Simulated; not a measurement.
## How little is enough? Convergence of the optics of LiF (Griceite)

Aim: the cheapest settings that give the static response of LiF (Griceite) within 1 % of the best run.

Main program and level: unnamed code; DFT, PBE, plane-wave PAW, default files, scalar-relativistic, independent-particle optical response without local fields.

**1. The structure**

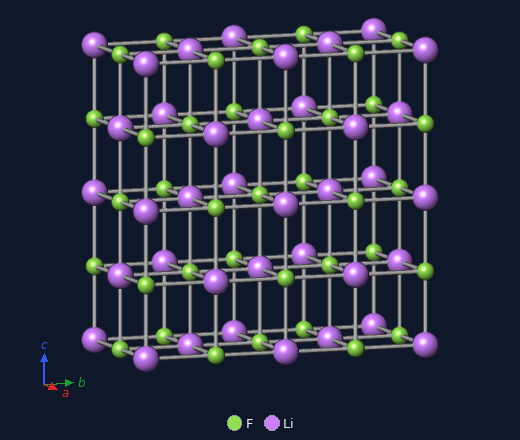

The cell as given, slightly off an axis (fluorine green, lithium purple). 1×2×2 cells are drawn. This picture shows the conventional cell, with its axes. Some periodic images of atoms are drawn too.

Structure file:

```cif
data_structure
_symmetry_space_group_name_H-M 'P 1'
_symmetry_Int_Tables_number 1
_cell_length_a 2.8482
_cell_length_b 2.8482
_cell_length_c 2.8482
_cell_angle_alpha 60.000
_cell_angle_beta 60.000
_cell_angle_gamma 60.000
_cell_volume 16.34
loop_
_atom_site_label
_atom_site_type_symbol
_atom_site_fract_x
_atom_site_fract_y
_atom_site_fract_z
_atom_site_occupancy
F1 F 0.50000 0.50000 0.50000 1
Li2 Li 0.00000 0.00000 0.00000 1
```

**2. Ground state and bands**

The self-consistent density comes first; it also tells whether there is a gap, which decides the occupations and the need for a Drude term.

The input, input.yaml:

```yaml
crystal:
  lattice:
    - [0.0, 2.014, 2.014]
    - [2.014, 0.0, 2.014]
    - [2.014, 2.014, 0.0]
  atoms:
    - { symbol: F, position: [0.5, 0.5, 0.5] }
    - { symbol: Li, position: [0.0, 0.0, 0.0] }
kpoints:
  mp_grid: { grid: [10, 10, 10] }
  band_path:
    path:
      - [[0.0, 0.0, 0.0], [0.5, 0.0, 0.5], [0.5, 0.25, 0.75], [0.375, 0.375, 0.75], [0.0, 0.0, 0.0], [0.5, 0.5, 0.5], [0.625, 0.25, 0.625], [0.5, 0.25, 0.75], [0.5, 0.5, 0.5], [0.375, 0.375, 0.75]]
      - [[0.625, 0.25, 0.625], [0.5, 0.0, 0.5]]
    npoints: 5
scf:
  occupations: { method: fermi_dirac, width: 0.05 }
  n_extra_bands: 6
hamiltonian:
  xc: pbe
  pseudopotentials: { kind: paw }
output:
  forces: true
  stress: true
  populations: true
  write_bands: true
```

Launch:

```console
> dft run input.yaml --threads 4 --pin off --max-ram 8192MiB --backend cpu --events-out ev --progress --plain --runs-dir out
```

The log of the run:

```text
[...]
Crystal: 2 atoms, lattice volume = 16.338 Å³
Basis set: ecut = 420 eV, 331 PW (Γ), exchange–correlation on 40×40×40 points (8 copies of the dense FFT grid, shifted against one another)
Bands: 11, of which v1, the nominal top of the filled ones, is band 5 counted from 1 (4 counted from 0)
[...]
Space group: Fm-3m (ITA 225), of the structure as read, at distance tolerance 2.5e-5 Å
k-points: 47 of 1000
[...]
preconditioner: auto → none  [insulator: Δε(μ)=9.078 eV  Ē_g=26.321 eV  σ=0.050 eV  W_gap=1.00  n_scr=0 (ndim 8)  ℏωp=26.0 eV  f_vac=0.000  D(μ)=0.00/eV (n_scr^D=0)  ε∞_Penn≈2.0]
[...]
SCF 1 converged in 7 iterations: F = -1016.167588 eV  dr2 = 3.75e-8
[...]
SCF converged after 7 iterations
Free energy (F): -1016.167588 eV
[...]
Fermi energy:    5.638276 eV
[...]
```

It took 0.36 s on 4 threads of Arm Neoverse V2, shared host; peak memory 0.26 GiB.

There is a gap, 9.09 eV on the path, so no carriers' term is needed. The cell is left with a pressure of 2.1 GPa, as it stands unrelaxed at this level.

**3. Spectrum**

The spectrum is a sum over vertical transitions between filled and empty bands at the fixed density, so many empty bands are needed.

input.yaml, the sections that differ from step 2:

```yaml
kpoints:
  mp_grid: { grid: [10, 10, 10] }
scf:
  occupations: { method: fixed }
output:
  optics:
    e_range: [0, 15]
    de: 0.05
    sigma: 0.15
    nscf_kmesh: { grid: [14, 14, 14] }
    bands: { spectra_wanted_up_to: 15 }
# crystal, hamiltonian: as in step 2
```

The log of the run:

```text
[...]
Crystal: 2 atoms, lattice volume = 16.338 Å³
Basis set: ecut = 420 eV, 331 PW (Γ)
Bands: 9, of which v1, the nominal top of the filled ones, is band 5 counted from 1 (4 counted from 0)
[...]
k-points: 47 of 1000
[...]
SCF 1 converged in 10 iterations: F = -1016.167579 eV  dr2 = 7.00e-14
[...]
SCF converged after 10 iterations
Free energy (F): -1016.167579 eV
[...]
Fermi energy:    0.997888 eV
[...]
(head of the table of spectra)
# eps_inf(xx yy zz) = 2.086779 2.086779 2.086779
# eps_inf_bands = all
# eps_inf_summed_bands(xx yy zz) = 1.978580 1.978580 1.978580
# eps_inf_completed(xx yy zz) = 2.086779 2.086779 2.086779
# k_sum = mesh_cells
# eps2_relative_error = 0.0015
# eps_inf_relative_error = 0.0046
# f_sum_n_eff(xx yy zz) = 4.261430 4.261430 4.261430 of n_electrons = 10.000000
# f_sum_n_eff_momentum_only(xx yy zz) = 3.434306 3.434306 3.434306
# n_bands = 12
# n_bands_set_by = photon_energy
# valid_up_to_ev = 23.895913
# evaluated_top_ev = 79.850000
# all_electron_strengths = true
# band_completion = completed
# lanczos_steps = 7
# wanted_up_to_ev = 15.000000
# change_inside_cells = 0.0003 (estimated)
```

Run time: 1.9 s. Hardware: 4 threads; peak memory 0.47 GiB.

Im ε, any direction against photon energy; read off at these points:

| photon energy (eV) | Im ε, any direction |
| --- | --- |
| 8.0 | 0 |
| 9.0 | 0.0353 |
| 10.0 | 0.813 |
| 11.0 | 2.35 |
| 11.2 | 2.84 |
| 12.0 | 2.16 |
| 13.0 | 1.49 |
| 14.0 | 1.01 |
| 15.0 | 0.588 |

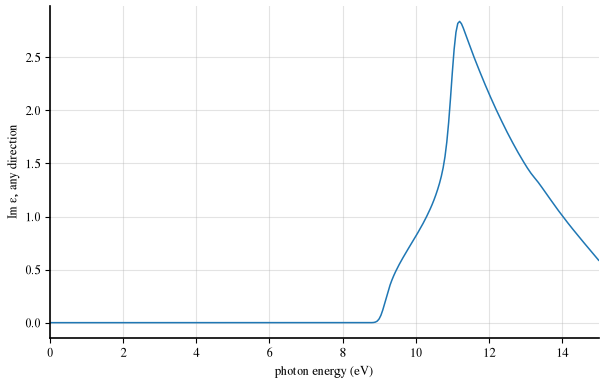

Im ε, any direction against photon energy.

The Im ε, any direction has its highest peak at 11.2 eV. 

**4. K-mesh of the sum at mesh points**

A plain sum over mesh points converges slowly, because sharp features of the joint density of states are sampled at few places.

input.yaml, as its differences from that of step 3:

```diff
@@ -20,3 +20,4 @@
     sigma: 0.15
-    nscf_kmesh: { grid: [14, 14, 14] }
+    nscf_kmesh: { grid: [6, 6, 6] }
+    kdotp_interpolation: "off"
     bands: { spectra_wanted_up_to: 15 }
```

The other runs of the series differ from it in this setting alone.

| k-mesh of the sum at mesh points | electronic dielectric constant ε∞, mean over x, y and z (by symmetry where fewer were run) | against the last (%) | curve against the last (%) | time | memory (GiB) |
| --- | --- | --- | --- | --- | --- |
| 6×6×6 | 2.087 | +0.02 | 71.7 | 0.88 s | 0.26 |
| 8×8×8 | 2.087 | +0.00 | 41.4 | 0.93 s | 0.26 |
| 10×10×10 | 2.087 | +0.00 | 29.7 | 1.1 s | 0.26 |
| 14×14×14 | 2.087 | +0.00 | 17.2 | 1.4 s | 0.28 |
| 19×19×19 | 2.087 | +0.00 | 10.0 | 2.2 s | 0.31 |
| 25×25×25 | 2.087 | +0.00 | 0.0 | 3.7 s | 0.36 |

The curve's departure is the area between Im ε of a run and of the last, over the area under the last, as far as both reach. Times are for 4 threads of Arm Neoverse V2, shared host.

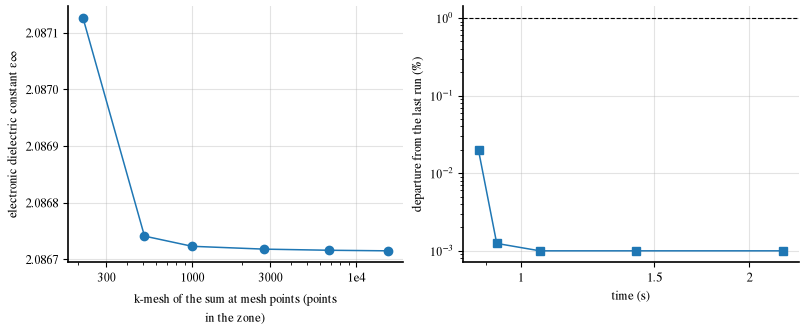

The result against the k-mesh of the sum at mesh points, and its departure from the last run against time; the dashed line marks 1 %.

The Im ε has structure finer than the step of the table below, so its rows give means over 1 eV, whole bins alone (the curve runs from 0 to 15 eV). Peaks (eV: height): 6×6×6 9.8: 2.13, 10.8: 4.89, 11.9: 6.25, 12.3: 2.82, 12.7: 2.72, 13.3: 1.95, 14.2: 3.87; 14×14×14 11.2: 3.48, 11.8: 2.92, 12.6: 2.35, 13.1: 1.95; 25×25×25 11.3: 2.85.

The runs together. Table of Im ε by photon energy; means over each step:

| photon energy (eV) | 6×6×6 | 14×14×14 | 25×25×25 |
| --- | --- | --- | --- |
| 8 | 0 | 0 | 0 |
| 9 | 0.117 | 0.145 | 0.146 |
| 10 | 0.781 | 0.801 | 0.822 |
| 11 | 1.86 | 2.17 | 2.14 |
| 12 | 2.72 | 2.15 | 2.18 |
| 13 | 1.32 | 1.49 | 1.49 |
| 14 | 1.18 | 1.01 | 1.01 |

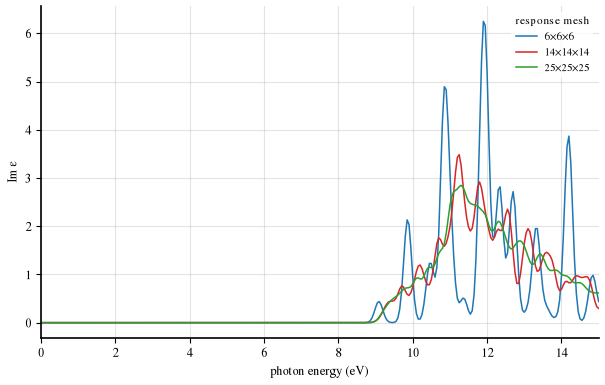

Im ε, plotted against photon energy.

Even the cheapest run, 6×6×6, lies within 1 % of the last. The curve still moves by 10 % between the last two runs.

**5. K-mesh with k·p interpolation**

Interpolation inside the mesh's cells should converge on much coarser meshes.

input.yaml, as its differences from that of step 4:

```diff
@@ -21,3 +21,2 @@
     nscf_kmesh: { grid: [6, 6, 6] }
-    kdotp_interpolation: "off"
     bands: { spectra_wanted_up_to: 15 }
```

The other runs of the series differ from it in this setting alone.

| k-mesh with k·p interpolation | electronic dielectric constant ε∞, mean over x, y and z (by symmetry where fewer were run) | against the last (%) | main peak (eV) | curve against the last (%) | time | memory (GiB) |
| --- | --- | --- | --- | --- | --- | --- |
| 6×6×6 | 2.086 | -0.05 | 11.20 | 0.4 | 1.1 s | 0.4 |
| 8×8×8 | 2.087 | +0.01 | 11.20 | 0.4 | 1.2 s | 0.41 |
| 10×10×10 | 2.087 | -0.00 | 11.19 | 0.0 | 1.4 s | 0.43 |
| 14×14×14 | 2.087 | -0.00 | 11.20 | 0.4 | 1.9 s | 0.47 |
| 20×20×20 | 2.087 | +0.00 | 11.19 | 0.0 | 3.1 s | 0.55 |

Times are for 4 threads of Arm Neoverse V2, shared host.

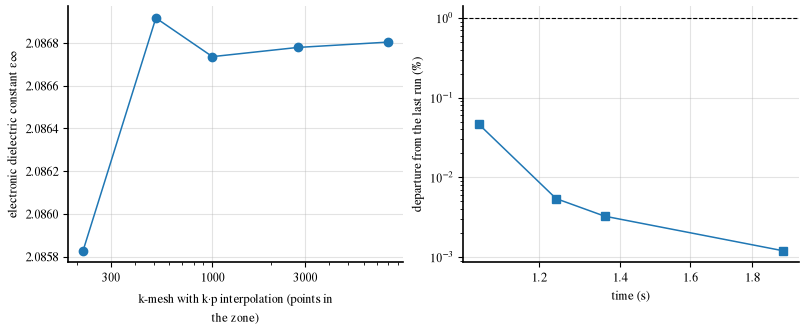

The result against the k-mesh with k·p interpolation, and its departure from the last run against time; the dashed line marks 1 %.

The runs together. Im ε against photon energy; read off at these points:

| photon energy (eV) | 6×6×6 | 10×10×10 = 20×20×20 |
| --- | --- | --- |
| 8.0 | 0 | 0 |
| 9.0 | 0.0352 | 0.0395 |
| 10.0 | 0.813 | 0.812 |
| 11.0 | 2.36 | 2.38 |
| 11.2 | 2.83 | 2.83 |
| 12.0 | 2.16 | 2.15 |
| 13.0 | 1.48 | 1.48 |
| 14.0 | 1.01 | 1.01 |
| 15.0 | 0.587 | 0.586 |

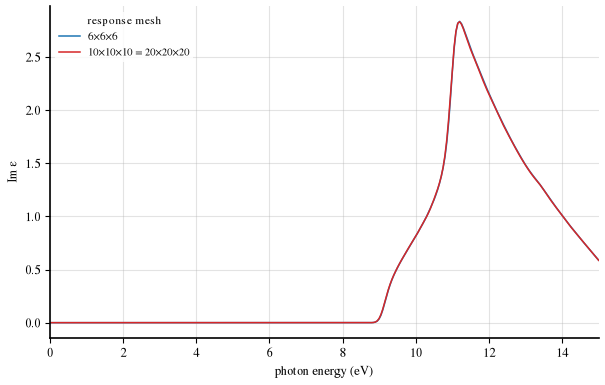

Im ε, plotted against photon energy.

Even the cheapest run, 6×6×6, lies within 1 % of the last. The whole curve is within 5 % from 6×6×6 on.

**6. Number of bands**

Each empty band adds transitions at higher energy and a little to the static response.

input.yaml, as its differences from that of step 5:

```diff
@@ -20,3 +20,3 @@
     sigma: 0.15
-    nscf_kmesh: { grid: [6, 6, 6] }
-    bands: { spectra_wanted_up_to: 15 }
+    nscf_kmesh: { grid: [14, 14, 14] }
+    bands: { spectra_wanted_up_to: 6 }
```

The other runs of the series differ from it in this setting alone.

| number of bands | ε∞ from the summed bands alone | against the last (%) | time | memory (GiB) |
| --- | --- | --- | --- | --- |
| 9 bands | 1.887 | -8.58 | 1.8 s | 0.43 |
| 10 bands | 1.938 | -6.15 | 1.8 s | 0.45 |
| 12 bands | 1.979 | -4.16 | 1.9 s | 0.47 |
| 16 bands | 2.032 | -1.59 | 2 s | 0.5 |
| 25 bands | 2.065 | +0.00 | 2.2 s | 0.54 |

Times are for 4 threads of Arm Neoverse V2, shared host.

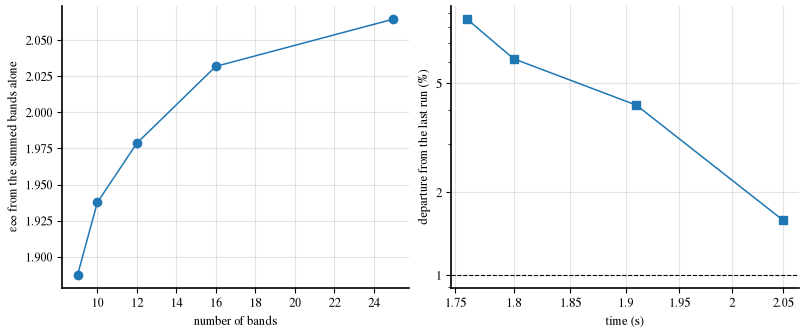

The result against the number of bands, and its departure from the last run against time; the dashed line marks 1 %.

The runs together. Im ε, 9 bands = 12 bands = 25 bands against photon energy; read off at these points:

| photon energy (eV) | Im ε, 9 bands = 12 bands = 25 bands |
| --- | --- |
| 8.50 | 0 |
| 9.00 | 0.0353 |
| 9.50 | 0.516 |
| 10.00 | 0.813 |
| 10.50 | 1.16 |
| 11.00 | 2.35 |
| 11.20 | 2.84 |
| 11.50 | 2.59 |

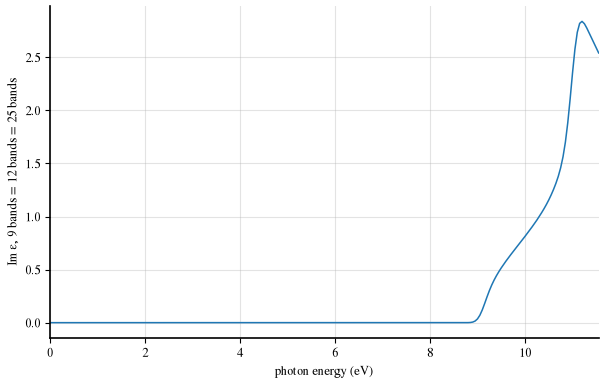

Im ε, 9 bands = 12 bands = 25 bands, plotted against photon energy.

The last two runs still differ by 1.6 %, so the number of bands isn't converged to 1 % within this series. With the program's estimate for the higher bands added, the runs give 2.087 to 2.087, so the estimate removes most of this error.

**7. Basis size**

The basis has to describe filled and empty states alike.

input.yaml, as its differences from that of step 6:

```diff
@@ -15,2 +15,4 @@
   pseudopotentials: { kind: paw }
+basis:
+  ecutwfc: 230.0
 output:
@@ -21,2 +23,2 @@
     nscf_kmesh: { grid: [14, 14, 14] }
-    bands: { spectra_wanted_up_to: 6 }
+    bands: { spectra_wanted_up_to: 15 }
```

The other runs of the series differ from it in this setting alone.

| basis size | electronic dielectric constant ε∞, mean over x, y and z (by symmetry where fewer were run) | against the last (%) | main peak (eV) | curve against the last (%) | time | memory (GiB) |
| --- | --- | --- | --- | --- | --- | --- |
| 230 eV | 2.039 | -2.30 | 11.32 | 7.6 | 1.5 s | 0.46 |
| 290 eV | 2.078 | -0.44 | 11.15 | 2.5 | 1.6 s | 0.47 |
| 360 eV | 2.083 | -0.20 | 11.21 | 0.8 | 1.7 s | 0.46 |
| 420 eV | 2.087 | -0.03 | 11.20 | 0.3 | 1.9 s | 0.47 |
| 520 eV | 2.087 | -0.01 | 11.20 | 0.1 | 2.2 s | 0.47 |
| 670 eV | 2.087 | +0.00 | 11.19 | 0.0 | 2.5 s | 0.48 |

Times are for 4 threads of Arm Neoverse V2, shared host.

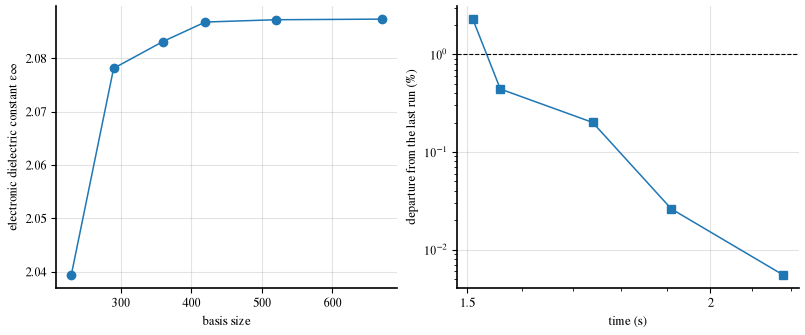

The result against the basis size, and its departure from the last run against time; the dashed line marks 1 %.

From 290 eV on, the result stays within 1 % of the last run, at 62 % of its time. The whole curve is within 5 % from 290 eV on.

**8. K-mesh of the static perturbation run**

This series holds local fields and the functional's kernel, unlike the sums above. Perturbation theory needs no empty bands, but the field response converges with the mesh more slowly than the energy.

input.yaml, the sections that differ from step 7:

```yaml
kpoints:
  mp_grid: { grid: [5, 5, 5] }
dielectric:
  field_mesh: kpoints
# crystal, scf, hamiltonian: as in step 7
# basis: removed
# output: removed
```

The other runs of the series differ from it in this setting alone.

| k-mesh of the static perturbation run | electronic dielectric constant ε∞, mean over x, y and z (by symmetry where fewer were run) | against the last (%) | time | memory (GiB) |
| --- | --- | --- | --- | --- |
| 5×5×5 | 2.056 | -0.08 | 0.44 s | 0.26 |
| 7×7×7 | 2.058 | -0.00 | 0.76 s | 0.27 |
| 10×10×10 | 2.058 | +0.00 | 1.7 s | 0.29 |
| 13×13×13 | 2.058 | +0.00 | 2.3 s | 0.33 |

Times are for 4 threads of Arm Neoverse V2, shared host.

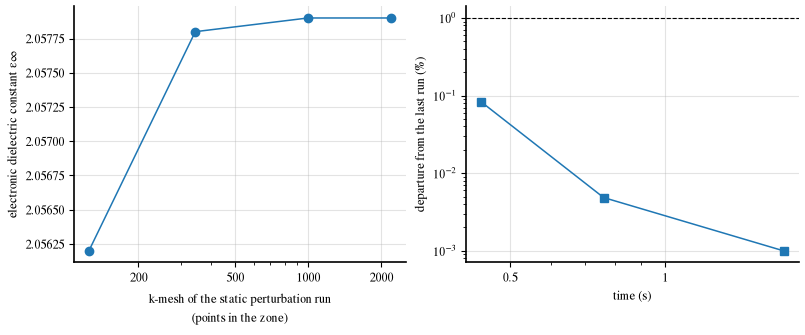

The result against the k-mesh of the static perturbation run, and its departure from the last run against time; the dashed line marks 1 %.

Even the cheapest run, 5×5×5, lies within 1 % of the last.

**9. What came out**

```yaml
k_mesh_of_the_sum_at_mesh_points: 6×6×6 (2.087, 0.88 s)
k_mesh_with_k_p_interpolation: 6×6×6 (2.086, 1.1 s)
number_of_bands: not converged (2.065, 2.2 s)
basis_size: 290 eV (2.078, 1.6 s)
k_mesh_of_the_static_perturbation_run: 5×5×5 (2.056, 0.44 s)
```

Settings that hold the static response within 1 %: basis size: 290 eV; k-mesh of the static perturbation run: 5×5×5; k-mesh with k·p interpolation: 6×6×6; k-mesh of the sum at mesh points: 6×6×6. Not converged here: number of bands (summed bands alone). The static response is most sensitive to the number of bands (summed bands alone), where the cheapest run is off by 8.6 %. For the whole curve within 5 %: k-mesh with k·p interpolation: 6×6×6; basis size: 290 eV. Converging each setting alone doesn't prove that they hold together. Convergence concerns the numerics only. In the base spectrum excitons and phonon-assisted transitions are missing, and so are local fields; PBE gaps are as a rule too small, which pulls the onset down and ε∞ up. In the base run ε includes the program's bounded estimate of what the bands above those summed add.

[Logs are printed without paths, hosts, clocks, repeated set-up lines and the standing remarks that a program may print on its own settings, such as how far it seeks lower states.]

[Hosts, paths, dates, database ids (printed as entryN), source tags and the programs' standing remarks are cut or masked in the printed files.]
